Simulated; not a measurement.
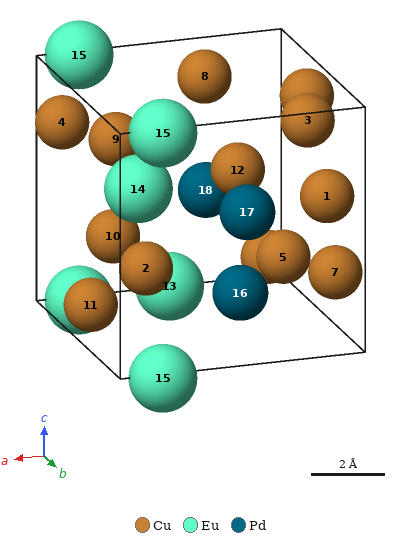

The structure as given in the input (spheres-only view of the cell of the calculation, seen at an oblique angle; atoms are numbered from 1 in the order of the input). An atom can appear more than once, as a periodic image.

**Molecular dynamics, with input and output: EuCu$_{4}$Pd (part 1 of 5)**

EuCu$_{4}$Pd (disordered cell, 18 atoms in the cell), computed with DFT PBE, scalar-relativistic, plane waves, PAW, spin-polarised.

The structure derives from a Materials Project entry. It belongs to a series of runs on one base structure; here: quench, thermostat set-point from 2760 to 300 K. Figures and captions count atoms from 1; the log counts them from 0 in places.

Log:
```
Warning: md: disabling space-group detection — thermal motion breaks the input geometry's symmetry, so no spatial operation reduces the k-mesh or symmetrises the density; time reversal is kept, so that k and −k are solved as one point where they differ and the mesh holds both, and exact exchange and, on two spinor components, a DFT+U term hold to it where the run has them: on two components no moment then forms, and a state that bears one, which a typed moment (crystal.atoms[].spin; refused beside efield: under a hybrid functional) reaches, can lie lower, under hf by electronvolts; crystal.symmetry.detect: false (a key that needs symmetry detection or time reversal refuses this as the deck is read) with time_reversal: false beside it drops time reversal too
Warning: scf.convergence.dr2_threshold = 1e-6 eV is looser than this run's default, which is 1e-7 eV or tighter. The error in the forces grows as the threshold's square root, so leave the key out unless less accurate forces are enough
Warning: output.stress: scf.convergence.dr2_threshold = 1e-6 eV is looser than the 1.8e-9 eV advised for a printed stress (1e-10 eV for each atom of the cell: 18). What an SCF threshold leaves in a stress goes as its square root, and in the free energy as the threshold itself, and one threshold admits the most on a small cell: of the crystals measured, under no hybrid functional and no lock of the moments, on runs that ended without the residual-converged pass, on stresses that held no estimate of that error, the worst erred by over 100 MPa in a component at 1e-7 eV an atom and by under 5 at 1e-10. Set scf.convergence.dr2_threshold to 1.8e-9 eV or tighter. The threshold is an SCF's pass mark: one that does not reach it within its budget of iterations ends unconverged, or closes short of it on a stop that the run arms, and scf.convergence.dr2_threshold's page says what that costs each kind of run
Eu: projections on atomic orbitals take those of the free atom [Kr 4d10] 4f7 5s2 5p6 5d0 6s2, of charge +0.00 (hamiltonian.pseudopotentials.projection_atoms); the dataset's partial waves leave at most 1.0e-3 of an orbital's norm unspanned inside its sphere
Engine: dft, aarch64-unknown-linux-gnu
Pseudopotentials: kind: paw
Pseudopotential: Cu, paw, valence charge 19, recommended cutoff 420 eV (normal), Cu.paw
Pseudopotential: Eu, paw, valence charge 17, recommended cutoff 420 eV (normal), Eu.paw
Pseudopotential: Pd, paw, valence charge 18, recommended cutoff 420 eV (normal), Pd.paw
Functional definition: PBE
  parameter kappa = 0.804
  parameter beta = 0.06672455060314922
  exchange = pbe_x(kappa = kappa, mu = beta*pi^2/3)
  correlation = pbe_c(beta = beta)
Crystal: 18 atoms, lattice volume = 358.226 Å³
Basis set: ecut = 420 eV, 6979 PW (Γ), exchange–correlation on 96×96×96 points (8 copies of the dense FFT grid, shifted against one another)
Bands: 214, of which v1, the nominal top of the filled ones, is band 167 counted from 1 (166 counted from 0)
Symmetry: 1 space group operations
k-points: 1
Non-local potential: Cu, projectors of the file, l = 0: 3, l = 1: 2, l = 2: 3, l = 3: 1
Non-local potential: Eu, projectors of the file, l = 0: 3, l = 1: 2, l = 2: 2, l = 3: 3
Non-local potential: Pd, projectors of the file, l = 0: 2, l = 1: 2, l = 2: 2, l = 3: 1
PAW form: soft (Blöchl's): semilocal exchange-correlation on the pseudo side does not see the compensation charge
PAW one-centre angular grid: Cu, 590 points (default); XC on 64 Gauss nodes
PAW one-centre angular grid: Eu, 590 points (default); XC on 64 Gauss nodes
PAW one-centre angular grid: Pd, 590 points (default); XC on 64 Gauss nodes
Initial density: superposition of atomic densities (chi_scale 0.1, normalization cell)
Starting moments: Σ|m| = 22.02 μB on 3 of 18 sites
Initial wavefunctions: pseudopotential atomic-orbital guess
Functional: x = pbe(κ = 0.804, μ = 0.2195149727645171), c = pbe(β = 0.06672455060314922)
SCF iter   1: F=—  HF=-126740.997513 eV  |F-HF|=—  |Δ(HF+E_count)|=         —  Δρ=4.06e-1 (↑2.68e-1 ↓4.06e-1)  dr2=2.33e3  dr2_m=3.75e1  M=6.757 μB ∫|m|=8.481 μB  β_m=0.30  ethr=3.10e-3  ⟨swp⟩=6.0  Hψ=1393  notcnv=0  defer=4
preconditioner: auto → Kerker (q_TF=auto, 2.695 Å⁻¹)  [metal: Δε(μ)=0.047 eV  Ē_g=6.723 eV  σ=0.100 eV  W_gap=0.26  n_scr=122 (ndim 8)  ℏωp=28.2 eV  f_vac=0.059  D(μ)=67.17/eV (n_scr^D=1212)]
spin=Collinear: Kerker preconditioning applied to the charge; magnetization (m = ρ↑ − ρ↓) channel mixes plain (no charge-response kernel on spin).
SCF iter   2: F=—  HF=-127030.911823 eV  |F-HF|=—  |Δ(HF+E_count)|=    2.90e2  Δρ=4.56e-1 (↑4.56e-1 ↓2.46e-1)  dr2=1.94e3  dr2_m=4.54e1  M=2.196 μB ∫|m|=2.607 μB  β_m=0.30  ethr=3.10e-3  ⟨swp⟩=6.5  Hψ=1155  notcnv=0  defer=63
SCF iter   3: F=—  HF=-126770.077842 eV  |F-HF|=—  |Δ(HF+E_count)|=    2.61e2  Δρ=3.08e-1 (↑3.08e-1 ↓2.20e-1)  dr2=1.10e3  dr2_m=1.70e1  M=4.935 μB ∫|m|=5.594 μB  β_m=0.30  ethr=3.10e-3  ⟨swp⟩=4.0  Hψ=1102  notcnv=0  defer=68
SCF iter   4: F=—  HF=-126783.834567 eV  |F-HF|=—  |Δ(HF+E_count)|=    1.38e1  Δρ=3.54e-1 (↑3.34e-1 ↓3.54e-1)  dr2=1.99e3  dr2_m=1.81e1  M=0.289 μB ∫|m|=1.650 μB  β_m=0.30  ethr=3.10e-3  ⟨swp⟩=4.0  Hψ=1068  notcnv=0  defer=71
SCF iter   5: F=—  HF=-126959.792065 eV  |F-HF|=—  |Δ(HF+E_count)|=    1.76e2  Δρ=4.80e-1 (↑4.06e-1 ↓4.80e-1)  dr2=3.38e3  dr2_m=7.91e0  M=0.643 μB ∫|m|=1.829 μB  β_m=0.30  ethr=3.10e-3  ⟨swp⟩=5.0  Hψ=1172  notcnv=0  defer=70
SCF iter   6: F=—  HF=-126753.334056 eV  |F-HF|=—  |Δ(HF+E_count)|=    2.06e2  Δρ=3.86e-1 (↑3.45e-1 ↓3.86e-1)  dr2=2.30e3  dr2_m=2.49e0  M=0.071 μB ∫|m|=1.164 μB  β_m=0.30  ethr=3.10e-3  ⟨swp⟩=4.0  Hψ=1092  notcnv=0  defer=59
SCF iter   7: F=—  HF=-126740.263196 eV  |F-HF|=—  |Δ(HF+E_count)|=    1.31e1  Δρ=2.66e-1 (↑2.47e-1 ↓2.66e-1)  dr2=1.06e3  dr2_m=6.30e0  M=3.110 μB ∫|m|=3.391 μB  β_m=0.30  ethr=3.10e-3  ⟨swp⟩=6.0  Hψ=811  notcnv=0  defer=68
SCF iter   8: F=—  HF=-126717.265179 eV  |F-HF|=—  |Δ(HF+E_count)|=    2.30e1  Δρ=3.21e-1 (↑3.21e-1 ↓2.99e-1)  dr2=1.39e3  dr2_m=4.70e1  M=6.014 μB ∫|m|=6.465 μB  β_m=0.30  ethr=3.10e-3  ⟨swp⟩=4.5  Hψ=846  notcnv=0  defer=66
SCF iter   9: F=—  HF=-126699.596628 eV  |F-HF|=—  |Δ(HF+E_count)|=    1.77e1  Δρ=2.42e-1 (↑2.42e-1 ↓2.10e-1)  dr2=8.00e2  dr2_m=1.38e1  M=6.559 μB ∫|m|=6.700 μB  β_m=1.00  ethr=3.10e-3  ⟨swp⟩=5.0  Hψ=760  notcnv=0  defer=82
SCF iter  10: F=—  HF=-126720.169682 eV  |F-HF|=—  |Δ(HF+E_count)|=    2.06e1  Δρ=3.39e-1 (↑2.93e-1 ↓3.39e-1)  dr2=1.71e3  dr2_m=2.73e0  M=2.751 μB ∫|m|=3.199 μB  β_m=0.30  ethr=3.10e-3  ⟨swp⟩=4.5  Hψ=704  notcnv=0  defer=58
SCF iter  11: F=—  HF=-126700.896500 eV  |F-HF|=—  |Δ(HF+E_count)|=    1.93e1  Δρ=1.93e-1 (↑1.76e-1 ↓1.93e-1)  dr2=4.45e2  dr2_m=3.09e1  M=9.210 μB ∫|m|=9.302 μB  β_m=1.00  ethr=3.10e-3  ⟨swp⟩=4.0  Hψ=792  notcnv=0  defer=58
SCF iter  12: F=—  HF=-126698.330602 eV  |F-HF|=—  |Δ(HF+E_count)|=    2.57e0  Δρ=1.73e-1 (↑1.73e-1 ↓1.70e-1)  dr2=3.37e2  dr2_m=3.06e1  M=13.817 μB ∫|m|=13.993 μB  β_m=1.00  ethr=3.10e-3  ⟨swp⟩=3.5  Hψ=762  notcnv=0  defer=53
SCF iter  13: F=—  HF=-126691.878895 eV  |F-HF|=—  |Δ(HF+E_count)|=    6.45e0  Δρ=1.69e-1 (↑1.69e-1 ↓8.45e-2)  dr2=3.37e1  dr2_m=5.12e1  M=20.119 μB ∫|m|=20.253 μB  β_m=1.00  ethr=3.10e-3  ⟨swp⟩=2.5  Hψ=739  notcnv=0  defer=65
SCF iter  14: F=—  HF=-126688.702277 eV  |F-HF|=—  |Δ(HF+E_count)|=    3.18e0  Δρ=6.70e-2 (↑6.70e-2 ↓5.66e-2)  dr2=2.19e1  dr2_m=9.64e0  M=21.565 μB ∫|m|=21.871 μB  β_m=1.00  ethr=3.10e-3  ⟨swp⟩=3.5  Hψ=804  notcnv=0  defer=60
SCF iter  15: F=—  HF=-126694.294049 eV  |F-HF|=—  |Δ(HF+E_count)|=    5.59e0  Δρ=3.50e-2 (↑3.50e-2 ↓7.84e-3)  dr2=5.39e0  dr2_m=9.55e-1  M=21.794 μB ∫|m|=22.238 μB  β_m=0.30  ethr=3.10e-3  ⟨swp⟩=3.0  Hψ=704  notcnv=0  defer=60
Mixer restart at iter 15: flushing history
spin-set hold released at iteration 15 (site moments contracting): the magnetisation degrees of freedom join the quasi-Newton model from the next iteration; the mixer history was flushed
SCF iter  16: F=—  HF=-126701.440229 eV  |F-HF|=—  |Δ(HF+E_count)|=    7.15e0  Δρ=1.78e-2 (↑1.78e-2 ↓7.56e-3)  dr2=1.69e0  dr2_m=3.27e-1  M=21.069 μB ∫|m|=21.499 μB  β_m=0.48  ethr=1.62e-3  ⟨swp⟩=3.0  Hψ=764  notcnv=0  defer=61
SCF iter  17: F=—  HF=-126711.742901 eV  |F-HF|=—  |Δ(HF+E_count)|=    1.03e1  Δρ=3.98e-2 (↑3.98e-2 ↓1.11e-2)  dr2=7.79e0  dr2_m=1.04e0  M=21.835 μB ∫|m|=22.223 μB  β_m=0.41  ethr=5.07e-4  ⟨swp⟩=4.5  Hψ=1091  notcnv=0  defer=64
SCF iter  18: F=—  HF=-126711.037959 eV  |F-HF|=—  |Δ(HF+E_count)|=   7.05e-1  Δρ=2.38e-2 (↑2.38e-2 ↓5.45e-3)  dr2=2.23e0  dr2_m=5.29e-1  M=21.364 μB ∫|m|=21.775 μB  β_m=0.57  ethr=5.07e-4  ⟨swp⟩=4.5  Hψ=940  notcnv=0  defer=63
SCF iter  19: F=—  HF=-126710.884803 eV  |F-HF|=—  |Δ(HF+E_count)|=   1.53e-1  Δρ=1.72e-2 (↑1.72e-2 ↓3.91e-3)  dr2=1.48e0  dr2_m=2.13e-1  M=21.668 μB ∫|m|=22.050 μB  β_m=0.55  ethr=5.07e-4  ⟨swp⟩=4.5  Hψ=859  notcnv=0  defer=63
SCF iter  20: F=—  HF=-126710.865402 eV  |F-HF|=—  |Δ(HF+E_count)|=   1.94e-2  Δρ=3.74e-2 (↑3.74e-2 ↓3.23e-3)  dr2=5.75e0  dr2_m=1.24e0  M=20.674 μB ∫|m|=21.108 μB  β_m=0.47  ethr=4.44e-4  ⟨swp⟩=3.5  Hψ=790  notcnv=0  defer=64  recentre
SCF iter  21: F=—  HF=-126710.806813 eV  |F-HF|=—  |Δ(HF+E_count)|=   5.86e-2  Δρ=1.80e-2 (↑1.80e-2 ↓2.62e-3)  dr2=1.34e0  dr2_m=2.99e-1  M=21.264 μB ∫|m|=21.649 μB  β_m=0.46  ethr=4.44e-4  ⟨swp⟩=5.0  Hψ=491  notcnv=0  defer=64
SCF iter  22: F=—  HF=-126710.767625 eV  |F-HF|=—  |Δ(HF+E_count)|=   3.92e-2  Δρ=3.52e-3 (↑3.52e-3 ↓2.61e-3)  dr2=1.41e-1  dr2_m=3.58e-3  M=21.361 μB ∫|m|=21.758 μB  β_m=0.44  ethr=4.01e-4  ⟨swp⟩=4.0  Hψ=484  notcnv=0  defer=66
SCF iter  23: F=—  HF=-126710.758281 eV  |F-HF|=—  |Δ(HF+E_count)|=   9.34e-3  Δρ=5.02e-3 (↑5.02e-3 ↓9.76e-4)  dr2=1.18e-1  dr2_m=2.10e-2  M=21.326 μB ∫|m|=21.709 μB  β_m=0.70  ethr=4.23e-5  ⟨swp⟩=4.0  Hψ=618  notcnv=0  defer=64
SCF iter  24: F=—  HF=-126710.764896 eV  |F-HF|=—  |Δ(HF+E_count)|=   6.62e-3  Δρ=5.47e-3 (↑5.47e-3 ↓2.04e-3)  dr2=1.66e-1  dr2_m=2.21e-2  M=21.346 μB ∫|m|=21.747 μB  β_m=0.55  ethr=3.53e-5  ⟨swp⟩=3.5  Hψ=578  notcnv=0  defer=64
SCF iter  25: F=—  HF=-126710.755808 eV  |F-HF|=—  |Δ(HF+E_count)|=   9.09e-3  Δρ=3.23e-3 (↑3.23e-3 ↓8.36e-4)  dr2=5.83e-2  dr2_m=8.23e-3  M=21.309 μB ∫|m|=21.709 μB  β_m=0.54  ethr=3.53e-5  ⟨swp⟩=4.0  Hψ=465  notcnv=0  defer=64
SCF iter  26: F=—  HF=-126710.753571 eV  |F-HF|=—  |Δ(HF+E_count)|=   2.24e-3  Δρ=1.84e-3 (↑1.84e-3 ↓4.36e-4)  dr2=1.89e-2  dr2_m=2.69e-3  M=21.349 μB ∫|m|=21.750 μB  β_m=0.56  ethr=1.75e-5  ⟨swp⟩=2.0  Hψ=442  notcnv=0  defer=64
SCF iter  27: F=—  HF=-126710.753486 eV  |F-HF|=—  |Δ(HF+E_count)|=   8.50e-5  Δρ=1.87e-3 (↑1.87e-3 ↓3.63e-4)  dr2=1.55e-2  dr2_m=2.84e-3  M=21.391 μB ∫|m|=21.799 μB  β_m=0.50  ethr=5.66e-6  ⟨swp⟩=4.0  Hψ=396  notcnv=0  defer=65
SCF iter  28: F=—  HF=-126710.753451 eV  |F-HF|=—  |Δ(HF+E_count)|=   3.48e-5  Δρ=1.80e-3 (↑1.80e-3 ↓3.15e-4)  dr2=1.42e-2  dr2_m=2.62e-3  M=21.323 μB ∫|m|=21.737 μB  β_m=0.37  ethr=4.65e-6  ⟨swp⟩=2.0  Hψ=548  notcnv=0  defer=64
SCF iter  29: F=—  HF=-126710.752914 eV  |F-HF|=—  |Δ(HF+E_count)|=   5.37e-4  Δρ=4.80e-4 (↑4.80e-4 ↓1.68e-4)  dr2=1.51e-3  dr2_m=1.80e-4  M=21.349 μB ∫|m|=21.761 μB  β_m=0.36  ethr=4.27e-6  ⟨swp⟩=2.0  Hψ=436  notcnv=0  defer=64
SCF iter  30: F=—  HF=-126710.752917 eV  |F-HF|=—  |Δ(HF+E_count)|=   2.60e-6  Δρ=1.84e-4 (↑1.84e-4 ↓1.18e-4)  dr2=4.32e-4  dr2_m=1.58e-5  M=21.360 μB ∫|m|=21.771 μB  β_m=0.34  ethr=4.54e-7  ⟨swp⟩=1.5  Hψ=365  notcnv=0  defer=64
SCF iter  31: F=—  HF=-126710.752802 eV  |F-HF|=—  |Δ(HF+E_count)|=   1.15e-4  Δρ=2.02e-4 (↑2.02e-4 ↓6.87e-5)  dr2=2.78e-4  dr2_m=3.30e-5  M=21.360 μB ∫|m|=21.772 μB  β_m=0.32  ethr=1.30e-7  ⟨swp⟩=2.0  Hψ=609  notcnv=0  defer=64
SCF iter  32: F=—  HF=-126710.752800 eV  |F-HF|=—  |Δ(HF+E_count)|=   1.58e-6  Δρ=1.06e-4 (↑1.06e-4 ↓4.14e-5)  dr2=9.81e-5  dr2_m=7.86e-6  M=21.365 μB ∫|m|=21.777 μB  β_m=0.31  ethr=8.34e-8  ⟨swp⟩=1.5  Hψ=365  notcnv=0  defer=64
SCF iter  33: F=—  HF=-126710.752802 eV  |F-HF|=—  |Δ(HF+E_count)|=   1.80e-6  Δρ=5.71e-5 (↑5.71e-5 ↓2.42e-5)  dr2=2.36e-5  dr2_m=2.97e-6  M=21.367 μB ∫|m|=21.778 μB  β_m=0.45  ethr=2.95e-8  ⟨swp⟩=2.0  Hψ=533  notcnv=0  defer=64
SCF iter  34: F=—  HF=-126710.752805 eV  |F-HF|=—  |Δ(HF+E_count)|=   2.48e-6  Δρ=6.00e-5 (↑6.00e-5 ↓1.75e-5)  dr2=1.98e-5  dr2_m=2.87e-6  M=21.367 μB ∫|m|=21.778 μB  β_m=0.72  ethr=7.10e-9  ⟨swp⟩=1.5  Hψ=365  notcnv=0  defer=64
SCF iter  35: F=—  HF=-126710.752810 eV  |F-HF|=—  |Δ(HF+E_count)|=   5.69e-6  Δρ=9.11e-5 (↑9.11e-5 ↓4.74e-5)  dr2=5.47e-5  dr2_m=5.06e-6  M=21.369 μB ∫|m|=21.779 μB  β_m=0.50  ethr=5.95e-9  ⟨swp⟩=2.0  Hψ=563  notcnv=0  defer=64  recentre
SCF iter  36: F=—  HF=-126710.752806 eV  |F-HF|=—  |Δ(HF+E_count)|=   3.88e-6  Δρ=4.70e-5 (↑4.70e-5 ↓1.46e-5)  dr2=1.25e-5  dr2_m=1.60e-6  M=21.369 μB ∫|m|=21.779 μB  β_m=0.40  ethr=5.95e-9  ⟨swp⟩=2.0  Hψ=658  notcnv=0  defer=64
SCF iter  37: F=—  HF=-126710.752806 eV  |F-HF|=—  |Δ(HF+E_count)|=   2.64e-7  Δρ=4.29e-5 (↑4.29e-5 ↓7.56e-6)  dr2=7.22e-6  dr2_m=1.64e-6  M=21.367 μB ∫|m|=21.777 μB  β_m=0.32  ethr=3.75e-9  ⟨swp⟩=1.5  Hψ=387  notcnv=0  defer=64
SCF iter  38: F=—  HF=-126710.752806 eV  |F-HF|=—  |Δ(HF+E_count)|=   1.60e-7  Δρ=1.40e-5 (↑1.40e-5 ↓6.89e-6)  dr2=1.13e-6  dr2_m=1.76e-7  M=21.368 μB ∫|m|=21.778 μB  β_m=0.37  ethr=2.17e-9  ⟨swp⟩=1.5  Hψ=383  notcnv=0  defer=64
SCF iter  39: F=—  HF=-126710.752806 eV  |F-HF|=—  |Δ(HF+E_count)|=   9.27e-8  Δρ=2.08e-5 (↑2.08e-5 ↓3.97e-6)  dr2=1.99e-6  dr2_m=3.70e-7  M=21.368 μB ∫|m|=21.778 μB  β_m=0.30  ethr=3.00e-10  ⟨swp⟩=13.0  Hψ=2164  notcnv=0
SCF iter  40: F=-126710.752806 eV  HF=-126710.752806 eV  |F-HF|=1.55e-7  |Δ(HF+E_count)|=   4.65e-8  Δρ=7.16e-6 (↑7.16e-6 ↓3.00e-6)  dr2=3.45e-7  dr2_m=3.86e-8  M=21.368 μB ∫|m|=21.778 μB  ethr=3.00e-10  ⟨swp⟩=3.0  Hψ=1420  notcnv=0
SCF 1 converged in 40 iterations: F = -126710.752806 eV  dr2 = 3.45e-7
  greatest PAW one-centre occupation: 1.000 electrons in one spin orbital (limit 2), on the Eu atom at site 12 (counted from 0), in its partial waves of l = 0
md step     0: t =     0.00 fs  T =  2606.7 K (target 2760.0 K)  F+E_penalty+E_count = -126710.75280597 eV  E_kin = 6.064879 eV  P_inst = 3.4343 GPa  (40 SCF iters)
Initial density: handed on by an earlier stage of this run
Starting moments: Σ|m| = 22.02 μB on 3 of 18 sites; this step starts from the density that it was given
Initial wavefunctions: those handed on with the density
iter 1 solved again at ethr=1.42e-5 eV; its pass at ethr=3.10e-3 eV (dr2=4.73e-2 eV) is discarded
```

Run time: the PBE dynamics run behind this (18 atoms in its input) took 9.5 min of wall time on 8 threads of Arm Neoverse V1, with a peak memory of 0.69 GiB. Command: `dft run input.yaml --threads 8 --pin off --max-ram 14336MiB --backend cpu --events-out ev --progress --plain --runs-dir out`. The host was shared with other jobs. The program was a development build.
